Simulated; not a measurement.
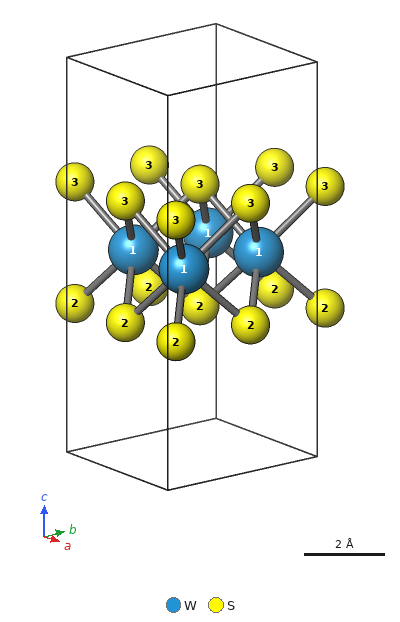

The input geometry (ball-and-stick view of the 2 × 2 repeat of the cell, with the vacuum cut short, seen slightly off an axis; bonded neighbours outside the cell are drawn too; atoms are numbered from 1 in the order of the input).

## Single-point calculation of WS2

- system: WS2 (P-6m2, 3 atoms in the cell)
- method: DFT PBE+D3(BJ), scalar-relativistic, plane waves, PAW, no spin polarisation

The structure derives from a Materials Project entry. Figures and captions count atoms from 1; the log counts them from 0 in places.

**Input file**
```yaml
crystal:
  lattice:
    - [3.1835163552, 0.0, 0.0]
    - [-1.5917581776, 2.7570060369, 0.0]
    - [0.0, 0.0, 16.95057789]
  atoms:
    - { symbol: W, position: [0.33333333, 0.66666667, 0.0] }
    - { symbol: S, position: [0.66666667, 0.33333333, 0.90799949] }
    - { symbol: S, position: [0.66666667, 0.33333333, 0.09200051] }
basis:
  ecutwfc: 420
kpoints:
  mp_grid: { grid: [6, 6, 1] }
hamiltonian:
  xc: pbe
  dispersion: d3bj
scf:
  occupations: { method: gaussian, width: 0.1 }
output:
  forces: true
  stress: true
  eigenvalues: true
```

Hardware: 1 thread of Intel Xeon (Granite Rapids), 32 GiB of memory available, shared host.

Launch command:
```bash
dft run input.yaml --threads 1 --pin off --max-ram 2048MiB --backend cpu --events-out ev --progress --plain --runs-dir out
```

**What the program printed**
```
Engine: dft, x86_64-unknown-linux-gnu
Pseudopotentials: kind: paw
Pseudopotential: W, paw, valence charge 14, recommended cutoff 420 eV (normal), W.paw
Pseudopotential: S, paw, valence charge 6, recommended cutoff 420 eV (normal), S.paw
Functional definition: PBE
  parameter kappa = 0.804
  parameter beta = 0.06672455060314922
  exchange = pbe_x(kappa = kappa, mu = beta*pi^2/3)
  correlation = pbe_c(beta = beta)
Crystal: 3 atoms, lattice volume = 148.775 Å³
Basis set: ecut = 420 eV, 2937 PW (Γ), exchange–correlation on 48×48×240 points (8 copies of the dense FFT grid, shifted against one another)
Bands: 17, of which v1, the nominal top of the filled ones, is band 13 counted from 1 (12 counted from 0)
Symmetry: 12 space group operations
Space group: P-6m2 (ITA 187), of the structure as read, at distance tolerance 5.3e-5 Å
k-points: 7 of 36 (time reversal used)
Non-local potential: W, projectors of the file, l = 0: 3, l = 1: 2, l = 2: 2, l = 3: 1
Non-local potential: S, projectors of the file, l = 0: 2, l = 1: 2, l = 2: 2
PAW form: soft (Blöchl's): semilocal exchange-correlation on the pseudo side does not see the compensation charge
PAW one-centre angular grid: W, 590 points (default); XC on 64 Gauss nodes
PAW one-centre angular grid: S, 110 points (default); XC on 64 Gauss nodes
Initial density: superposition of atomic densities (neutral atoms: chi_scale 0, normalization atom), corrected by the library's trained network
Initial wavefunctions: pseudopotential atomic-orbital guess
Functional: x = pbe(κ = 0.804, μ = 0.2195149727645171), c = pbe(β = 0.06672455060314922)
SCF iter   1: F=—  HF=-12192.346591 eV  |F-HF|=—  |Δ(HF+E_count)|=         —  Δρ=3.48e-3  dr2=2.26e-2  ethr=1.77e-3  ⟨swp⟩=8.7  Hψ=828  notcnv=0
preconditioner: auto → none  [insulator: Δε(μ)=1.738 eV  Ē_g=8.716 eV  σ=0.100 eV  W_gap=1.00  n_scr=10 (ndim 8)  ℏωp=12.9 eV  f_vac=0.610  D(μ)=0.00/eV (n_scr^D=0)  ε∞_Penn≈3.2]
SCF iter   2: F=—  HF=-12192.358489 eV  |F-HF|=—  |Δ(HF+E_count)|=   1.19e-2  Δρ=3.62e-3  dr2=6.37e-2  ethr=8.69e-5  ⟨swp⟩=2.7  Hψ=306  notcnv=0
SCF iter   3: F=—  HF=-12192.349608 eV  |F-HF|=—  |Δ(HF+E_count)|=   8.88e-3  Δρ=1.31e-3  dr2=1.90e-3  ethr=8.69e-5  ⟨swp⟩=2.0  Hψ=189  notcnv=0
SCF iter   4: F=—  HF=-12192.351526 eV  |F-HF|=—  |Δ(HF+E_count)|=   1.92e-3  Δρ=2.35e-4  dr2=2.35e-5  ethr=7.31e-6  ⟨swp⟩=2.0  Hψ=169  notcnv=0
SCF iter   5: F=—  HF=-12192.351620 eV  |F-HF|=—  |Δ(HF+E_count)|=   9.36e-5  Δρ=3.90e-5  dr2=2.63e-6  ethr=9.03e-8  ⟨swp⟩=3.3  Hψ=270  notcnv=0
SCF iter   6: F=—  HF=-12192.351620 eV  |F-HF|=—  |Δ(HF+E_count)|=   1.92e-7  Δρ=1.19e-5  dr2=1.37e-7  ethr=1.01e-8  ⟨swp⟩=2.1  Hψ=180  notcnv=0
SCF iter   7: F=-12192.351620 eV  HF=-12192.351620 eV  |F-HF|=3.38e-9  |Δ(HF+E_count)|=   1.58e-7  Δρ=2.41e-6  dr2=1.38e-8  ethr=3.85e-10  ⟨swp⟩=8.4  Hψ=679  notcnv=0
SCF 1 converged in 7 iterations: F = -12192.351620 eV  dr2 = 1.38e-8
  greatest PAW one-centre occupation: 1.000 electrons in one spin orbital (limit 2), on the W atom at site 0 (counted from 0), in its partial waves of l = 0
```

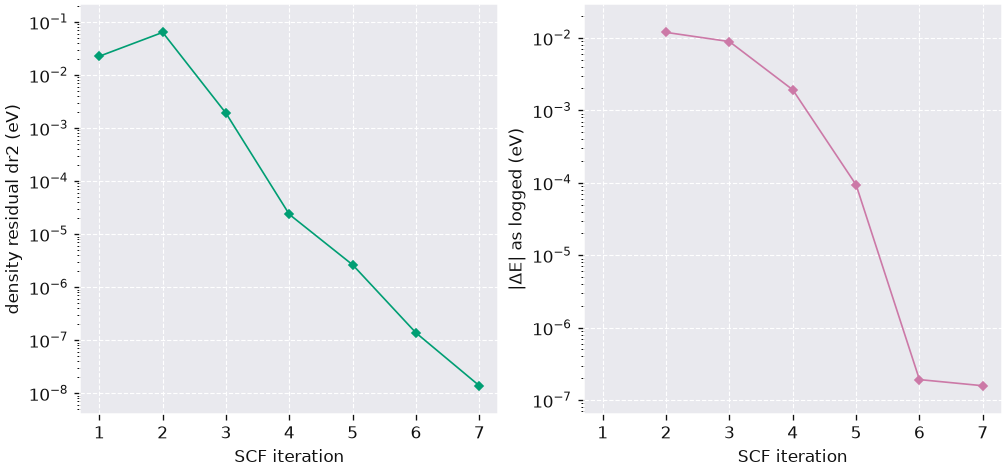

Convergence of the self-consistent field: density residual dr2 and size of the energy change against the SCF iteration. The residual comes down, with one marked jump up, by a factor of about 3, at step 2.

```
SCF converged after 7 iterations
Free energy (F): -12192.351620 eV
Harris-Foulkes:  -12192.351620 eV  (|F-HF|=3.38e-9)
Internal energy: -12192.351620 eV  (E = F + TS)
E sigma→0 (E₀):  -12192.351620 eV
Fermi energy:    1.182230 eV
--- Per-component energies (eV) ---
  E_band       = -466.493511
  E_kinetic    = 665.946557
  E_local      = -12405.040494  (includes V_loc(G=0)·N_el)
  E_nonlocal   = 57.292886
  E_hartree    = 5882.562769
  E_xc         = -461.959501
  E_vxc        = -414.741673  (∫ρ·V_xc dr)
  E_paw        = -9763.121718  (= ΣΔE_a)
  E_vpaw       = -135.084326  (= ΣTr[D̂ρ^β])
  E_aug_tail   = -0.000060  (compensation charges beyond the density's cutoff)
  E_ewald      = 3832.888907
  E_disp       = -0.920966  (pairwise vdW)
  E_smearing   = -0.000000  (= −TS)
  E_closure    = -0.000000  (closes the sum)
  Σ components = -12192.351620   (vs F -12192.351620, Δ=0.00e0)
--- Forces (eV/Å), atoms counted from 1 ---
  atom   1  W      0.00000000    -0.00000000     0.00000000
  atom   2  S      0.00000000     0.00000000    -0.16574044
  atom   3  S      0.00000000     0.00000000     0.16574044
  max |Σ_I F_I| component: 1.39e-17 eV/Å
--- Stress (GPa, compression-positive) ---
       -0.601148       0.000000       0.000000
        0.000000      -0.601148       0.000000
        0.000000       0.000000       0.543242
  P = ⅓ Tr σ = -0.2197 GPa (-2.197 kbar)
--- Band table (eV; the first three rows and the last of 7) ---
  k-point 0: bands = ["-73.6510", "-37.9343", "-37.7814", "-37.7814", "-14.4956", "-12.8204", "-6.0542", "-2.6161", "-2.6161", "-1.7836", "-1.3704", "-1.3704", "0.2891", "3.1811", "3.1811", "3.3636", "3.3636"]
  k-point 1: bands = ["-73.6469", "-37.9189", "-37.8664", "-37.8012", "-14.0554", "-12.6641", "-5.5536", "-3.5906", "-2.8789", "-2.1931", "-1.9672", "-1.0957", "-0.0473", "2.6947", "3.0348", "3.1014", "3.8948"]
  k-point 2: bands = ["-73.6385", "-38.0328", "-37.8879", "-37.8406", "-13.0261", "-12.3085", "-5.5056", "-4.2085", "-4.2084", "-2.8189", "-1.5913", "-1.3611", "-0.8991", "2.8617", "2.9155", "3.9460", "4.7927"]
  k-point 6: bands = ["-73.6322", "-38.0310", "-37.9969", "-37.8646", "-12.0671", "-11.9396", "-5.4911", "-5.0718", "-4.2042", "-3.6058", "-2.9398", "-2.0498", "0.2834", "2.0762", "3.6856", "4.3630", "5.8475"]
```

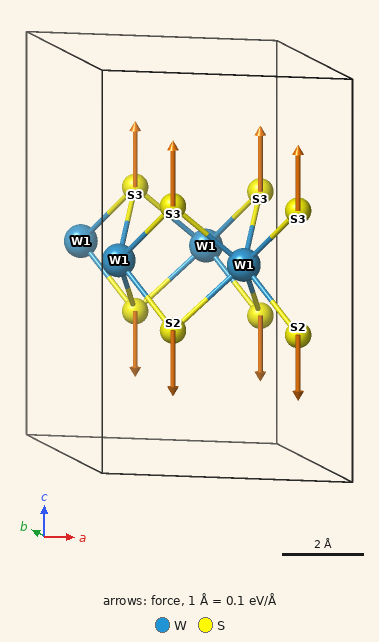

Forces on the atoms as orange arrows (ball-and-stick view of the 2 × 2 repeat of the cell, with the vacuum cut short, seen slightly off an axis; atoms are numbered from 1 in the order of the input). The largest act on S2, S3 (0.17 eV/Å). The geometry is not a stationary point of this energy.

**Summary**

| quantity | value |
| --- | --- |
| outcome | converged |
| space group (tolerance 0.01 Å) | P-6m2 (187) |
| electrons treated | 26 |
| free energy | −12192.3516 eV |
| Fermi energy | 1.182 eV |
| gap on the k-point mesh | 1.79 eV |
| pressure | −0.22 GPa |
| largest force (length of the vector) | 0.166 eV/Å |
| wall time | 1.2 s |
| peak memory | 0.36 GiB |

**Remarks**

Spin–orbit coupling is left out, which matters for W.
